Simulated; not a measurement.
**CH4FSi+ (SMILES C[SiH+]F): functionals against CCSD(T) at one geometry**

A test off equilibrium: a structure displaced at random from a GFN2-xTB minimum is computed at several levels, and each is set against CCSD(T).

Computed with an electronic-structure code, Gaussian basis. Level: single points in def2-TZVPP.

Cores are frozen in the correlated methods.

## Step 1: Where the work starts

SMILES `C[SiH+]F`, 7 atoms, charge 1, spin multiplicity 1.

Atoms are counted from 1 here; the program's logs count them from 0.

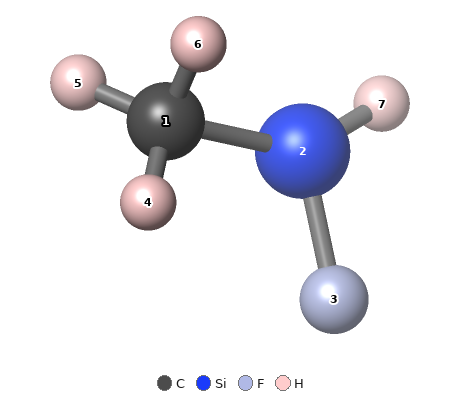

Start geometry, drawn with carbon dark grey, silicon blue, fluorine light blue, hydrogen pink; atoms are numbered from 1 in the order of the file.

As a file:

```xyz
7
CH4FSi
C    -0.76620    0.40230   -0.28370
Si    0.89420   -0.25890    0.33460
F     0.74470   -1.85550    0.55500
H    -1.52410   -0.34710   -0.17670
H    -0.71080    0.87280   -1.33530
H    -0.96390    1.23810    0.38180
H     2.21770    0.00270    0.58070
```

## Step 2: CCSD(T)/def2-TZVPP

Input file run/in.yaml:

```yaml
crystal:
  periodic: [false, false, false]
  atoms:
    - {symbol: C, position_ang: [-0.766200, 0.402300, -0.283700]}
    - {symbol: Si, position_ang: [0.894200, -0.258900, 0.334600]}
    - {symbol: F, position_ang: [0.744700, -1.855500, 0.555000]}
    - {symbol: H, position_ang: [-1.524100, -0.347100, -0.176700]}
    - {symbol: H, position_ang: [-0.710800, 0.872800, -1.335300]}
    - {symbol: H, position_ang: [-0.963900, 1.238100, 0.381800]}
    - {symbol: H, position_ang: [2.217700, 0.002700, 0.580700]}
basis:
  gaussian: {orbitals: def2-TZVPP}
total_charge: 1
correlation: {method: ccsd_t}
output: {forces: true}
```

No record of the launch command was kept for these runs.

What it wrote, cut to the lines that bear on the results:

```text
Functional definition: HF
  name "HF"
  cite "Fock, Z. Phys. 61, 126 (1930) doi:10.1007/BF01340294"
  parent pbe
[...]
938 factors; integrals over basis functions are off by at most 1.2e-3 eV
[...]
mean field -11657.13548548 eV, -428.3918276010 hartree, gradient 2.8e-6 eV, S^2 0.000000; 0 other end points of the search recorded, 0 dependent functions left out
7 core orbitals not correlated: weight in the atoms' cores, before any rotation towards them, 1.000 or more for the frozen orbitals, at most 0.000 for the correlated occupied ones
reference -11657.13548548 eV, -428.3918276010 hartree; 9, 9 occupied and 144, 144 virtual orbitals, 938 factors
second order -14.28508802 eV of doubles, -0.00000000 eV of singles
cycle   1  -14.53779702 eV  change   -2.5e-1 eV  update   8.8e-2
[...]
cycle  11  -14.96526321 eV  change    2.6e-6 eV  update   3.0e-6
perturbative correction -0.49682997 eV, -0.0182581648 hartree
[...]
Total energy: -11672.59757866 eV, -428.9600490450 hartree
Atom 0 at    -0.766200     0.402300    -0.283700 Å, force     1.932744     1.597593    -0.835779 eV/Å
Atom 1 at     0.894200    -0.258900     0.334600 Å, force    -3.730112    -3.806186    -1.042864 eV/Å
Atom 2 at     0.744700    -1.855500     0.555000 Å, force     0.303812     2.248542    -0.121090 eV/Å
Atom 3 at    -1.524100    -0.347100    -0.176700 Å, force    -0.252248    -0.617103    -0.050067 eV/Å
Atom 4 at    -0.710800     0.872800    -1.335300 Å, force     0.061183    -0.930435     1.452813 eV/Å
Atom 5 at    -0.963900     1.238100     0.381800 Å, force    -0.370599     0.353586     0.188022 eV/Å
Atom 6 at     2.217700     0.002700     0.580700 Å, force     2.055220     1.154003     0.408965 eV/Å
Dipole moment:     0.125938     0.774410    -0.059827 e Å
```

Run time: 48 s. Hardware: 4 threads, shared host; peak memory 2.2 GiB.

## Step 3: PBE0-D4/def2-TZVPP

run/in.yaml: that of step 2 with these lines changed.

```diff
@@ -13,3 +13,3 @@
 total_charge: 1
-correlation: {method: ccsd_t}
-output: {forces: true}
+hamiltonian: {xc: pbe0, dispersion: d4}
+output: {forces: true, orbitals: {seedname: orbitals}}
```

What it wrote, cut to the lines that bear on the results:

```text
Functional definition: PBE0
  name "PBE0"
  cite "Adamo & Barone, J. Chem. Phys. 110, 6158 (1999) doi:10.1063/1.478522"
  cite "Perdew, Burke & Ernzerhof, Phys. Rev. Lett. 77, 3865 (1996) doi:10.1103/PhysRevLett.77.3865"
[... 1 set-up line as earlier in the session ...]
[...]
863 factors; their error is unknown
[...]
mean field -11683.86243989 eV, -429.3740250594 hartree, gradient 9.6e-6 eV, S^2 0.000000; 0 other end points of the search recorded, 0 dependent functions left out
[...]
reference -11683.86246462 eV, -429.3740259684 hartree; 16, 16 occupied and 144, 144 virtual orbitals, 863 factors
Total energy: -11683.92790933 eV, -429.3764310172 hartree
Atom 0 at    -0.766200     0.402300    -0.283700 Å, force     2.112492     1.469447    -0.781743 eV/Å
Atom 1 at     0.894200    -0.258900     0.334600 Å, force    -4.036013    -3.669609    -1.121431 eV/Å
Atom 2 at     0.744700    -1.855500     0.555000 Å, force     0.316238     2.247274    -0.124261 eV/Å
Atom 3 at    -1.524100    -0.347100    -0.176700 Å, force    -0.283832    -0.630223    -0.047940 eV/Å
Atom 4 at    -0.710800     0.872800    -1.335300 Å, force     0.055432    -0.909119     1.447617 eV/Å
Atom 5 at    -0.963900     1.238100     0.381800 Å, force    -0.365365     0.368950     0.188393 eV/Å
Atom 6 at     2.217700     0.002700     0.580700 Å, force     2.201047     1.123281     0.439364 eV/Å
Dipole moment:     0.105394     0.784576    -0.069129 e Å
```

It took 1.1 s on 4 threads, shared host; peak memory 0.27 GiB.

## Step 4: wB97M-V/def2-TZVPP

run/in.yaml: that of step 3 with these lines changed.

```diff
@@ -13,3 +13,3 @@
 total_charge: 1
-hamiltonian: {xc: pbe0, dispersion: d4}
-output: {forces: true, orbitals: {seedname: orbitals}}
+hamiltonian: {xc: {name: wB97M-V}}
+output: {forces: true}
```

What it wrote, cut to the lines that bear on the results:

```text
Functional definition: wB97M-V
  name "wB97M-V"
  cite "Mardirossian & Head-Gordon, J. Chem. Phys. 144, 214110 (2016) doi:10.1063/1.4952647"
  cite "Becke, J. Chem. Phys. 107, 8554 (1997) doi:10.1063/1.475007"
  cite "Vydrov & Van Voorhis, J. Chem. Phys. 133, 244103 (2010) doi:10.1063/1.3521275"
  # Of w^i u^j: cxij and so on, Table III.
[...]
  gx(w, u) = 1 - cx + cx01*u + cx10*w
  gss(w, u) = css00 + css04*u^4 + css10*w + css20*w^2 + css43*w^4*u^3
  gos(w, u) = cos00 + cos10*w + (cos20 + cos21*u)*w^2 + (cos60 + cos61*u)*w^6
[...]
      + integral(e_c_pw_mod_opposite_spin*gos(b97_w_opposite, b97_u_opposite)) + vv10(b, c)
863 factors; their error is unknown
202 factors; integrals over basis functions are off by at most 1.1e-5 eV
[...]
mean field -11689.32342197 eV, -429.5747124494 hartree, gradient 5.9e-5 eV, S^2 0.000000; 0 other end points of the search recorded, 0 dependent functions left out
[...]
reference -11689.32346244 eV, -429.5747139365 hartree; 16, 16 occupied and 144, 144 virtual orbitals, 863 factors
Total energy: -11689.32346244 eV, -429.5747139365 hartree
Atom 0 at    -0.766200     0.402300    -0.283700 Å, force     2.064395     1.496650    -0.776720 eV/Å
Atom 1 at     0.894200    -0.258900     0.334600 Å, force    -3.787254    -3.501358    -1.091639 eV/Å
Atom 2 at     0.744700    -1.855500     0.555000 Å, force     0.290538     2.138497    -0.114680 eV/Å
Atom 3 at    -1.524100    -0.347100    -0.176700 Å, force    -0.224951    -0.561759    -0.056222 eV/Å
Atom 4 at    -0.710800     0.872800    -1.335300 Å, force     0.048218    -0.944172     1.508502 eV/Å
Atom 5 at    -0.963900     1.238100     0.381800 Å, force    -0.352705     0.290568     0.136980 eV/Å
Atom 6 at     2.217700     0.002700     0.580700 Å, force     1.961758     1.081574     0.393779 eV/Å
Dipole moment:     0.114442     0.782142    -0.065682 e Å
```

Wall time 3.4 s (4 threads, shared host); peak memory 0.36 GiB.

## Step 5: r2SCAN-D4/def2-TZVPP

run/in.yaml: that of step 4 with these lines changed.

```diff
@@ -13,3 +13,3 @@
 total_charge: 1
-hamiltonian: {xc: {name: wB97M-V}}
+hamiltonian: {xc: r2scan, dispersion: d4}
 output: {forces: true}
```

What it wrote, cut to the lines that bear on the results:

```text
Functional definition: r2SCAN
  name "r2SCAN"
  cite "Furness, Kaplan, Ning, Perdew & Sun, J. Phys. Chem. Lett. 11, 8208 (2020) doi:10.1021/acs.jpclett.0c02405"
  cite "Furness, Kaplan, Ning, Perdew & Sun, J. Phys. Chem. Lett. 11, 9248 (2020) doi:10.1021/acs.jpclett.0c03077"
  parent r2scan
[...]
860 factors; their error is unknown
[...]
mean field -11688.65283817 eV, -429.5500689492 hartree, gradient 2.2e-5 eV, S^2 0.000000; 0 other end points of the search recorded, 0 dependent functions left out
[...]
reference -11688.65284823 eV, -429.5500693190 hartree; 16, 16 occupied and 144, 144 virtual orbitals, 860 factors
Total energy: -11688.67077052 eV, -429.5507279509 hartree
Atom 0 at    -0.766200     0.402300    -0.283700 Å, force     2.144349     1.417615    -0.750927 eV/Å
Atom 1 at     0.894200    -0.258900     0.334600 Å, force    -4.007215    -3.567803    -1.125820 eV/Å
Atom 2 at     0.744700    -1.855500     0.555000 Å, force     0.304099     2.143451    -0.109492 eV/Å
Atom 3 at    -1.524100    -0.347100    -0.176700 Å, force    -0.274848    -0.616352    -0.050301 eV/Å
Atom 4 at    -0.710800     0.872800    -1.335300 Å, force     0.039465    -0.880340     1.437580 eV/Å
Atom 5 at    -0.963900     1.238100     0.381800 Å, force    -0.374008     0.380463     0.169264 eV/Å
Atom 6 at     2.217700     0.002700     0.580700 Å, force     2.168158     1.122966     0.429697 eV/Å
Dipole moment:     0.093788     0.768249    -0.070361 e Å
```

Run time: 1.7 s. Hardware: 4 threads, shared host; peak memory 0.17 GiB.

## Step 6: PBE-D4/def2-TZVPP

run/in.yaml: that of step 5 with these lines changed.

```diff
@@ -13,3 +13,3 @@
 total_charge: 1
-hamiltonian: {xc: r2scan, dispersion: d4}
+hamiltonian: {xc: pbe, dispersion: d4}
 output: {forces: true}
```

The log in run was not kept; the run's report gives a total energy of -11683.063216 eV.

It took 0.85 s on 4 threads, shared host; peak memory 0.16 GiB.

## Step 7: wB97X-V/def2-TZVPP

run/in.yaml: that of step 6 with these lines changed.

```diff
@@ -13,3 +13,3 @@
 total_charge: 1
-hamiltonian: {xc: pbe, dispersion: d4}
+hamiltonian: {xc: {name: wB97X-V}}
 output: {forces: true}
```

The log in run was not kept; the run's report gives a total energy of -11688.703097 eV.

Run time: 3.3 s. Hardware: 4 threads, shared host; peak memory 0.35 GiB.

## Step 8: BHLYP-D4/def2-TZVPP

run/in.yaml: that of step 7 with these lines changed.

```diff
@@ -13,3 +13,3 @@
 total_charge: 1
-hamiltonian: {xc: {name: wB97X-V}}
+hamiltonian: {xc: {name: BHLYP}, dispersion: d4}
 output: {forces: true}
```

The log in run was not kept; the run's report gives a total energy of -11689.695842 eV.

Run time: 1.2 s. Hardware: 4 threads, shared host; peak memory 0.28 GiB.

## Step 9: The levels compared

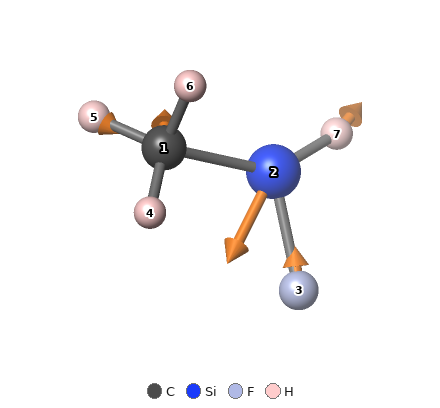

Forces at CCSD(T); the longest arrow is 5.43 eV/Å.

```csv
method,RMS force component (eV/Å),RMS error against CCSD(T) (eV/Å),angle to CCSD(T) forces (°)
CCSD(T),1.560,reference,reference
PBE0-D4,1.595,0.096,3.3
wB97M-V,1.520,0.090,3.0
r2SCAN-D4,1.569,0.110,4.0
PBE-D4,1.474,0.284,10.2
wB97X-V,1.571,0.081,3.0
BHLYP-D4,1.649,0.184,5.7
```

Energy less the free neutral atoms in their ground states at the same level (atoms from separate runs):

Differences are taken before rounding.

```
      method                    rung  energy less atoms (kJ/mol)  from CCSD(T) (kJ/mol)
      PBE-D4                     GGA                     -1728.1                  -81.9
   r2SCAN-D4                meta-GGA                     -1704.5                  -58.2
     PBE0-D4                  hybrid                     -1683.6                  -37.4
    BHLYP-D4                  hybrid                     -1640.4                   +5.8
     wB97X-V  range-separated hybrid                     -1711.2                  -64.9
     wB97M-V  range-separated hybrid                     -1717.4                  -71.1
Hartree-Fock            wavefunction                     -1148.6                 +497.7
         MP2            wavefunction                     -1686.9                  -40.6
        CCSD            wavefunction                     -1619.2                  +27.1
     CCSD(T)            wavefunction                     -1646.2                      0
```

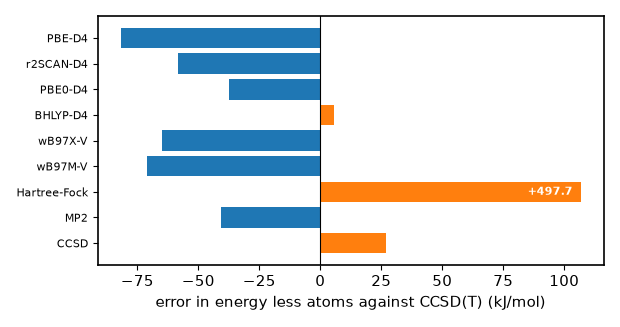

Deviations from CCSD(T), method by method. Bars with a number in them are cut short.

Cost and force error (times from a shared host):

```
   method    time  RMS force error (eV/Å)
  CCSD(T)    48 s                       0
  PBE0-D4   1.1 s                   0.096
  wB97M-V   3.4 s                   0.090
r2SCAN-D4   1.7 s                   0.110
   PBE-D4  0.85 s                   0.284
  wB97X-V   3.3 s                   0.081
 BHLYP-D4   1.2 s                   0.184
```

## Step 10: Outcome

| quantity | value |
| --- | --- |
| energy less free atoms, CCSD(T)/def2-TZVPP | -1646.2 kJ/mol |
| RMS force component | 1.474 to 1.649 eV/Å over the methods |
| RMS force error | PBE0-D4 0.096, wB97M-V 0.090, r2SCAN-D4 0.110, PBE-D4 0.284, wB97X-V 0.081, BHLYP-D4 0.184 eV/Å |
| HOMO and LUMO, PBE0-D4 | -16.41 and -8.98 eV |
| T1 diagnostic | 0.014 |

What this shows: Against CCSD(T) the functionals' energies less atoms differ by -81.9 to +5.8 kJ/mol, PBE-D4 by -81.9 kJ/mol. A larger basis would deepen the CCSD(T) value, while the functionals are nearly converged already, so the order here is not reliable. The forces of wB97X-V come nearest to CCSD(T), those of PBE-D4 are farthest. Frozen-core CCSD(T) forces in triple zeta carry basis errors of their own, and this is one geometry, so small gaps rank nothing.
